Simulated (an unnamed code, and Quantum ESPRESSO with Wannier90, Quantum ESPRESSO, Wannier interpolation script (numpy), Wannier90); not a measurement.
## Au in the unnamed code and in Quantum ESPRESSO with Wannier90

The same cell of Au goes through two programs. Which numbers are robust?

Program: unnamed code, and Quantum ESPRESSO with Wannier90. Level of theory: PBEsol, plane waves, spinors with spin–orbit coupling; Wannier interpolation. Results are calculated unless marked as measured.

The database entry behind the starting cell differs from later determinations by our own check (0.1 to 0.3 % short, probably kX units), so it need not match the best structure at ambient conditions.

## 1. The structure

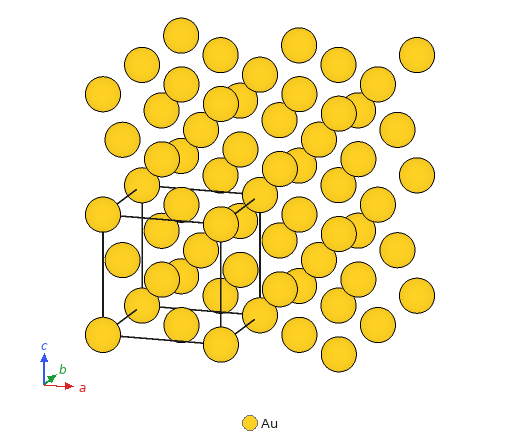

Start, viewed slightly off an axis; gold yellow. 2×2×2 cells are drawn. This picture shows the conventional cell, with its axes. Some periodic images of atoms are drawn too.

As a file:

```cif
data_structure
_symmetry_space_group_name_H-M 'Fm-3m'
_symmetry_Int_Tables_number 225
_cell_length_a 4.0700
_cell_length_b 4.0700
_cell_length_c 4.0700
_cell_angle_alpha 90.000
_cell_angle_beta 90.000
_cell_angle_gamma 90.000
_cell_volume 67.42
loop_
_atom_site_label
_atom_site_type_symbol
_atom_site_symmetry_multiplicity
_atom_site_Wyckoff_symbol
_atom_site_fract_x
_atom_site_fract_y
_atom_site_fract_z
_atom_site_occupancy
Au1 Au 4 a 0.00000 0.00000 0.00000 1
```

The cell is taken from the Crystallography Open Database. 

## 2. Self-consistent run, the unnamed code

A spin Hall current needs spin–orbit coupling here, so the states are spinors from the start. The run fixes the density and the energy scale for the windows of the Wannier step. A path through the zone is solved too, as a test for the model.

Contents of input.yaml:

```yaml
crystal:
  lattice:
    - [0.0, 2.035, 2.035]
    - [2.035, 0.0, 2.035]
    - [2.035, 2.035, 0.0]
  atoms:
    - { symbol: Au, position: [0.0, 0.0, 0.0] }
kpoints:
  mp_grid: { grid: [9, 9, 9] }
  band_path:
    path:
      - [0.0, 0.0, 0.0]
      - [0.5, 0.0, 0.5]
      - [0.625, 0.25, 0.625]
      - [0.375, 0.375, 0.75]
      - [0.0, 0.0, 0.0]
      - [0.5, 0.5, 0.5]
    npoints: 15
scf:
  occupations: { method: fermi_dirac, width: 0.05 }
  n_extra_bands: 9
  max_iter: 120
  lower_state_search: "off"
hamiltonian:
  xc: pbesol
  pseudopotentials: { kind: paw_fr, paw: { folder: soft_1 }, xc_functional: pbe }
magnetization:
  noncollinear: true
  spin_orbit: true
output:
  write_bands: true
  eigenvalues: true
checkpoint:
  write: ck
```

Launch:

```sh
dft run input.yaml --threads 4 --pin off --max-ram 9216MiB --backend cpu --events-out ev --progress --plain --runs-dir out
```

Numbers of over 12 decimals in the logs are rounded to 6 here.

What it wrote:

```text
scf.n_extra_bands = 9 over 19 filled bands (N_el = 19.0): the run solves 28 bands
Engine: dft, aarch64-unknown-linux-gnu
Pseudopotentials: kind: paw_fr
Pseudopotential: Au, paw, valence charge 19, recommended cutoff 420 eV (normal), soft_1/Au.paw
Functional definition: PBEsol
  exchange = pbesol_x
  correlation = pbesol_c
[...]
k-point 0: bands = [... 15 lower, 16.5401, 17.7920, 17.7920, 17.7920, 17.7920, 35.1138, 35.1138, 38.3124, ... 5 higher]
  k-point 1: bands = [... 15 lower, 16.6180, 17.6623, 17.6623, 17.8247, 17.8247, 35.5404, 35.5404, 36.7798, ... 5 higher]
  k-point 2: bands = [... 15 lower, 16.8395, 17.5342, 17.5342, 18.0689, 18.0689, 32.7846, 32.7846, 36.3092, ... 5 higher]
  k-point 34: bands = [... 15 lower, 17.6197, 19.0174, 19.0174, 24.2149, 24.2149, 26.8292, 26.8292, 28.0367, ... 5 higher]
[key lines of the parts left out:]
SCF converged after 6 iterations
Magnetization: |M| = 0.0000 μB,  M = (+0.0000, +0.0000, +0.0000) μB
Free energy (F): -13045.686863 eV
Fermi energy:    20.578000 eV
```

Run time: 1.8 s. Hardware: 4 threads of Arm Neoverse V2, shared host; peak memory 0.33 GiB; 5.2 s of CPU time.

This step gave:

| Item | Value |
| --- | --- |
| Fermi energy | 20.58 eV |

The run, held to time reversal, converged; its Fermi energy lies at 20.58 eV on this program's zero.

## 3. Overlaps and projections

The dense sums are done on a tight-binding model made from this coarse mesh. The frozen window covers the Fermi energy, where the model has to be best; the outer window reaches high to give the trial orbitals states to project on.

Trial orbitals: Au 6s, Au 6p and Au 5d (18 spinor functions). The windows are counted from the Fermi energy of the run before: outer to 37.9 eV above it, frozen to 3.0 eV.

input.yaml, the sections that differ from step 2:

```yaml
kpoints:
  mp_grid: { grid: [9, 9, 9] }
checkpoint:
  read: ck
output:
  wannier:
    kmesh: [6, 6, 6]
    projections:
      - { species: Au, l: s, shell: 6 }
      - { species: Au, l: p, shell: 6 }
      - { species: Au, l: d, shell: 5 }
    seedname: w
    disentanglement: { window: [10.5, 58.42], frozen_window: [10.5, 23.58] }
# crystal, scf, hamiltonian, magnetization: as in step 2
```

What it wrote:

```text
Au: the file doesn't list 6p, so it is added from the neutral free atom; the dataset's partial waves leave at most 6.7e-3 of an orbital's norm unspanned inside its sphere
[...]
Crystal: 1 atoms, lattice volume = 16.855 Å³
Basis set: ecut = 420 eV, 331 PW (Γ)
Bands: 28, of which v1, the nominal top of the filled ones, is band 19 counted from 1 (18 counted from 0)
[...]
k-point 0: bands = [... 15 lower, 16.5401, 17.7920, 17.7920, 17.7920, 17.7920, 35.1138, 35.1138, 38.3124, ... 5 higher]
  k-point 1: bands = [... 15 lower, 16.6180, 17.6623, 17.6623, 17.8247, 17.8247, 35.5404, 35.5404, 36.7798, ... 5 higher]
  k-point 2: bands = [... 15 lower, 16.8395, 17.5342, 17.5342, 18.0689, 18.0689, 32.7846, 32.7846, 36.3092, ... 5 higher]
  k-point 34: bands = [... 15 lower, 17.6197, 19.0174, 19.0174, 24.2149, 24.2149, 26.8292, 26.8292, 28.0367, ... 5 higher]
[key lines of the parts left out:]
SCF converged after 2 iterations
Magnetization: |M| = 0.0000 μB,  M = (+0.0000, +0.0000, +0.0000) μB
Free energy (F): -13045.686863 eV
Fermi energy:    20.578000 eV
```

Elapsed: 5.5 s, on 4 threads; peak memory 0.56 GiB.

The run wrote the overlaps, projections and energies for the next step.

## 4. Sums over the zone

The spin Berry curvature peaks sharply where spin–orbit coupling splits states near the Fermi energy, so the sum is repeated on finer meshes, and a temperature smooths the occupation step.

A script picks the subspace from the projections, lowers the spread by a short descent, and takes spin and orbital operators from the orthonormalised projections. Pairs of states closer than 0.02 eV are damped in the spin and orbital sums (the key broadening serves the optics alone). Meshes are rounded to multiples of the Wannier mesh, and the results are averaged over the point group, which imposes its zeros and equalities. The tops of the windows are set anew from the energies on the Wannier mesh. 

Contents of berry.in:

```
seed = w
model = projections
fermi_energy = 20.57800
temperature = 300
threads = 4
electrons = 11
meshes = 42 42 42  90 90 90  132 132 132
reduce_mesh = true
outer_window = 10.5 57.73
frozen_window = 10.5 23.58
subspace_iterations = 15
spread_steps = 150
start = atomic
broadening = 0.1
bands_file = bands.tsv
path = 0 0 0  0.5 0 0.5  0.625 0.25 0.625  0.375 0.375 0.75  0 0 0  0.5 0.5 0.5
check_window = 1.5
```

Launch:

```sh
python berry.py berry.in
```

What it wrote:

```text
Wannier interpolation of Berry-phase quantities

 bands 46, functions 18, k-points 216 (6 6 6), neighbours 8
 states in the outer window: 30 to 36; frozen: 10 to 12
 subspace: Omega_I = 14.0292 A^2 after 15 iterations; least singular value of the projections 9.47e-02; spread descent 15 steps; share on the trial orbitals 0.9902
 total spread 22.9393 A^2
   n      centre (A)                     spread (A^2)
   1    0.0000    0.0000    0.0000     1.6147
   2    0.0000    0.0000    0.0000     1.6147
   3    0.0000    0.0000    0.0000     2.0115
   4    0.0000    0.0000    0.0000     2.0115
   5    0.0000    0.0000    0.0000     2.0116
   6    0.0000    0.0000    0.0000     2.0116
[...]
sums are averaged over 96 operations of the point group (48 with time reversal)
 Fermi level of the model for 11 electrons at 300 K: 20.7772 eV (+199 meV from the typed one)

 bands on the path within 1.5 eV of the Fermi level: miss against the run's own, r.m.s. 23.8 meV, largest 65 meV (108 levels)
 model ready after 5 s

 anomalous Hall conductivity at the Fermi level (S/cm)
   mesh            T = 0: yz          zx          xy    |  T: yz          zx          xy       seconds   points summed
   42   42   42          0.0         0.0         0.0  |         0.0         0.0         0.0       9.0     74088
   90   90   90          0.0         0.0         0.0  |         0.0         0.0         0.0       3.2     25920
  132  132  132          0.0         0.0         0.0  |         0.0         0.0         0.0       8.6     70848
 mesh 42 42 42: spin Hall z:xy x:yz y:zx     379.5     379.5     379.5; orbital    -956.1    -956.1    -956.1; Nernst   0.000   0.000   0.000
 mesh 90 90 90: spin Hall z:xy x:yz y:zx     379.3     379.3     379.3; orbital    -955.8    -955.8    -955.8; Nernst   0.000   0.000   0.000
 mesh 132 132 132: spin Hall z:xy x:yz y:zx     379.2     379.2     379.2; orbital    -955.7    -955.7    -955.7; Nernst   0.000   0.000   0.000
 largest part removed by the averaging on the shifted mesh 42 42 42 (noise of model and mesh): ahc 0, shc 0, ohc 1

 at the Fermi level, T = 300 K: states below 11.000, density of states 0.297 /eV a cell
[...]
plasma energies xx yy zz (eV):    8.690    8.690    8.690
[...]
spin Hall conductivity ((hbar/e) S/cm); rows current, columns field
   x         0.0        0.0        0.0
             0.0        0.0      379.2
             0.0     -379.2        0.0
   y         0.0        0.0     -379.2
             0.0        0.0        0.0
           379.2        0.0        0.0
   z         0.0      379.2        0.0
          -379.2        0.0        0.0
             0.0        0.0        0.0
 orbital (atom-centred) Hall conductivity ((hbar/e) S/cm); rows current, columns field
   x         0.0        0.0        0.0
             0.0        0.0     -955.7
             0.0      955.7        0.0
   y         0.0        0.0      955.7
             0.0        0.0        0.0
          -955.7        0.0        0.0
   z         0.0     -955.7        0.0
           955.7        0.0        0.0
             0.0        0.0        0.0
[...]
done after 26 s
```

Wall time 26 s (4 threads); peak memory 0.33 GiB; 92 s of CPU time.

Counting electrons on the dense mesh moves the Fermi energy by +199 meV from the typed one; the mesh and smearing of the self-consistent run and the miss of the model all enter. All sums of the script use the moved value.

The model follows the run's bands within 1.5 eV of the Fermi energy to 24 meV r.m.s. and 65 meV at worst, inside the 50 and 400 meV that were set as limits.

On the meshes from coarse to fine the spin Hall component z:xy at 300 K reads 380, 379 and 379 (hbar/e) S/cm. The last step changes it by under 1 %, so at the Fermi energy the sum has settled for this model.

T = 300 K, mesh [132, 132, 132]. Table of spin Hall conductivity, z:xy = x:yz = y:zx by shift of the Fermi energy, zero at the neutral filling:

| shift of the Fermi energy (eV) | spin Hall conductivity, z:xy = x:yz = y:zx ((hbar/e) S/cm) |
| --- | --- |
| -1.4 | 1169 |
| -1.2 | 909 |
| -1.0 | 745 |
| -0.8 | 634 |
| -0.6 | 547 |
| -0.4 | 478 |
| -0.2 | 424 |
| 0.0 | 379 |
| 0.2 | 343 |
| 0.4 | 314 |
| 0.6 | 289 |
| 0.8 | 270 |
| 1.0 | 253 |
| 1.2 | 240 |
| 1.4 | 230 |

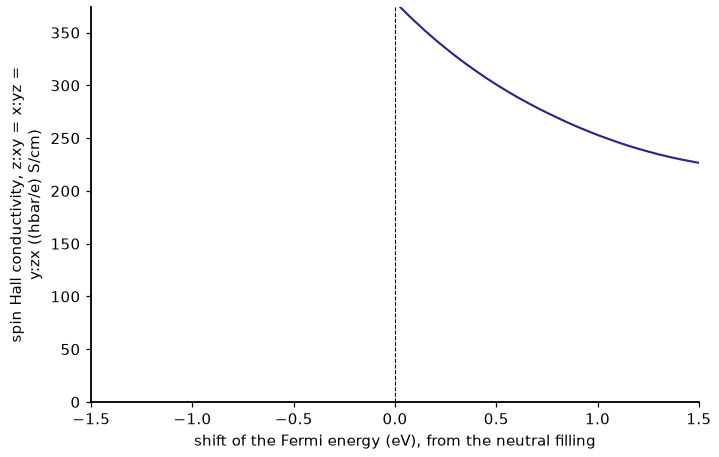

Spin Hall conductivity, z:xy = x:yz = y:zx, plotted against shift of the Fermi energy.

## 5. Self-consistent run, Quantum ESPRESSO

The second program starts from the same cell.

Contents of scf.in:

```
&control
  calculation = 'scf', prefix = 'w', outdir = './tmp', pseudo_dir = './pseudo'
/
&system
  ibrav = 0, nat = 1, ntyp = 1
  ecutwfc = 65
  occupations = 'smearing', smearing = 'fd', degauss = 0.003675
  nbnd = 29
  noncolin = .true., lspinorb = .true.
/
&electrons
  conv_thr = 1e-09, mixing_beta = 0.4, mixing_mode = 'plain', electron_maxstep = 100
/
CELL_PARAMETERS angstrom
 0.00000000 2.03500000 2.03500000
 2.03500000 0.00000000 2.03500000
 2.03500000 2.03500000 0.00000000
ATOMIC_SPECIES
 Au 1.0 Au.upf
ATOMIC_POSITIONS crystal
 Au 0.00000000 0.00000000 0.00000000
K_POINTS automatic
 9 9 9 0 0 0
```

Launch:

```sh
OMP_NUM_THREADS=1 mpirun -n 4 pw.x -nk 4 -in scf.in > scf.out
```

What it wrote:

```text
[excerpt: banner, timings and solver notes left out]
Program PWSCF v.7.5 starts
     bravais-lattice index     =            0
     lattice parameter (alat)  =       5.4385  a.u.
     unit-cell volume          =     113.7417 (a.u.)^3
     number of atoms/cell      =            1
     number of atomic types    =            1
     number of electrons       =        19.00
     number of Kohn-Sham states=           29
[...]
Called by electrons:
     Called by c_bands:
     Called by *egterg:
     Called by h_psi:
     General routines
     Parallel routines
=------------------------------------------------------------------------------=
   JOB DONE.
=------------------------------------------------------------------------------=
=------------------------------------------------------------------------------=
   JOB DONE.
=------------------------------------------------------------------------------=
[key lines of the parts left out:]
!    total energy              =    -295.31902945 Ry
the Fermi energy is    20.7048 ev
convergence has been achieved in   8 iterations
```

Read from the output:

```
Fermi energy : 20.70 eV
```

The run, held to time reversal, converged; its Fermi energy lies at 20.70 eV on this program's zero.

## 6. Non-self-consistent run

This interface needs every point of a uniform mesh, without symmetry, and many empty states for the outer window.

Contents of nscf.in:

```
&control
  calculation = 'nscf', prefix = 'w', outdir = './tmp', pseudo_dir = './pseudo', verbosity = 'low'
/
&system
  ibrav = 0, nat = 1, ntyp = 1
  ecutwfc = 65
  occupations = 'smearing', smearing = 'fd', degauss = 0.003675
  nbnd = 46
  noncolin = .true., lspinorb = .true.
  nosym = .true., noinv = .true.
/
&electrons
  conv_thr = 1e-09, mixing_beta = 0.4, mixing_mode = 'plain', electron_maxstep = 100, diago_full_acc = .true.
/
CELL_PARAMETERS angstrom
 0.00000000 2.03500000 2.03500000
 2.03500000 0.00000000 2.03500000
 2.03500000 2.03500000 0.00000000
ATOMIC_SPECIES
 Au 1.0 Au.upf
ATOMIC_POSITIONS crystal
 Au 0.00000000 0.00000000 0.00000000
K_POINTS crystal
216
 0.0000000000 0.0000000000 0.0000000000 0.00462963
 0.0000000000 0.0000000000 0.1666666667 0.00462963
 0.0000000000 0.0000000000 0.3333333333 0.00462963
 ... (the rest of the uniform mesh)
```

Launch:

```sh
OMP_NUM_THREADS=1 mpirun -n 4 pw.x -nk 4 -in nscf.in > nscf.out
```

What it wrote:

```text
[excerpt: banner, timings and solver notes left out]
[banner, memory and clock lines left out]
     bravais-lattice index     =            0
     lattice parameter (alat)  =       5.4385  a.u.
     unit-cell volume          =     113.7417 (a.u.)^3
     number of atoms/cell      =            1
     number of atomic types    =            1
     number of electrons       =        19.00
     number of Kohn-Sham states=           46
     kinetic-energy cutoff     =      65.0000  Ry
     charge density cutoff     =     260.0000  Ry
[...]
Dense  grid:     7991 G-vectors     FFT dimensions: (  27,  27,  27)
     The potential is recalculated from file :
     ./tmp/w.save/charge-density
     Starting wfcs are   20 randomized atomic wfcs +   26 random wfcs
     Band Structure Calculation
     End of band structure calculation
     Number of k-points >= 100: set verbosity='high' to print the bands.
     the Fermi energy is    20.8720 ev
     (compare with:    20.7048 eV, computed in scf)
     XML data file, pseudopotentials, collected wavefunctions
```

## 7. Overlaps, projections and spin matrices

Overlaps between neighbouring points give spreads and the position operator; the spin matrices serve the spin current.

Contents of pw2wan.in:

```
&inputpp
  outdir = './tmp', prefix = 'w', seedname = 'w'
  write_mmn = .true., write_amn = .true., write_spn = .true., spn_formatted = .true.
/
```

Launch:

```sh
OMP_NUM_THREADS=1 mpirun -n 4 pw2wannier90.x -in pw2wan.in > pw2wannier90.out
```

What it wrote:

```text
[excerpt: banner, timings and solver notes left out]
[banner, memory and clock lines left out]
     Reading nscf_save data
     ./tmp/w.save/
     IMPORTANT: XC functional enforced from input :
     Exchange-correlation= PBESOL
                           (   1   4  10   8   0   0   0)
     Any further DFT definition will be discarded
     Please, verify this is what you really want
     Reading collected, re-writing distributed wavefunctions
      Spin CASE ( non-collinear )
  Wannier mode is: standalone
  -----------------
  *** Reading nnkp
  -----------------
[...]
0.000000    0.000000    0.000000  1  1  1    1.000000
[... cut ...]
  *** Compute  A projections
  Number of local k points =      216
  AMN calculated
  ---------------
  *** Compute  M
  ---------------
  Number of local k points =      216
  MMN calculated
  ------------------
  *** Compute  Spin
  ------------------
  Number of local k points =      216
  SPIN calculated
  *** Orbital terms are not computed
  *** SHC terms are not computed
  ----------------
  *** Write bands
  ----------------
  *** Plot info is not printed
  *** Parity info is not printed
  ------------
  *** Stop pp
  ------------
     Internal routines:
     Internal routines:
```

## 8. Wannier90

The subspace is chosen for smoothness across the zone with the frozen states kept; with no localisation steps the functions are the projections of the trial orbitals on that subspace.

Contents of w.win:

```
num_wann = 18
num_bands = 38
exclude_bands = 1-8
dis_win_max = 57.84
dis_froz_max = 23.7
dis_num_iter = 100
dis_conv_tol = 1e-7
dis_mix_ratio = 0.8
num_iter = 0
conv_tol = 1e-6
conv_window = 4
num_print_cycles = 50
guiding_centres = true
spinors = true
spn_formatted = true
write_u_matrices = true
begin projections
f=0.000000,0.000000,0.000000:s;p;d
end projections
begin unit_cell_cart
ang
 0.00000000 2.03500000 2.03500000
 2.03500000 0.00000000 2.03500000
 2.03500000 2.03500000 0.00000000
end unit_cell_cart
begin atoms_frac
Au 0.00000000 0.00000000 0.00000000
end atoms_frac
mp_grid = 6 6 6
begin kpoints
 0.0000000000 0.0000000000 0.0000000000
 0.0000000000 0.0000000000 0.1666666667
 0.0000000000 0.0000000000 0.3333333333
 ... (the rest of the uniform mesh)
end kpoints
```

Launch:

```sh
OMP_NUM_THREADS=1 mpirun -n 4 wannier90.x w > wannier90.out
```

What it wrote:

```text
[excerpt: banners, tables of k-points and intermediate centres left out]
                                    SYSTEM
                                    ------
                              Lattice Vectors (Ang)
                    a_1     0.000000   2.035000   2.035000
                    a_2     2.035000   0.000000   2.035000
                    a_3     2.035000   2.035000   0.000000
                   Unit Cell Volume:      16.85479  (Ang^3)
                        Reciprocal-Space Vectors (Ang^-1)
                    b_1    -1.543780   1.543780   1.543780
[...]
 All done: wannier90 exiting
```

Numbers from this step:

```
gauge-invariant spread : 14.01 Å²
diagonal spread        : 0.001150 Å²
off-diagonal spread    : 10.17 Å²
total spread           : 24.18 Å²
```

Interpolated by postw90 (geninterp) along a path through the zone, the model misses the run's bands near the Fermi energy by 15 meV r.m.s. (45 meV at most).

(Continued in part 2 of 2.)

[Logs and program files are shortened in this print: banners, set-up blocks, solver, clock and traceback lines can be left out without a mark of their own.]

[Logs are printed without paths, hosts, clocks, repeated set-up lines and the standing remarks that a program may print on its own settings, such as how far it seeks lower states.]

[Hosts, paths, dates, database ids (printed as entryN), source tags and the programs' standing remarks are cut or masked in the printed files.]

[Where a cell is said to come from a database of computed structures, the database is the Materials Project.]

[Lattice constants of own cells that a recipe calls measured were typed without a cited source.]
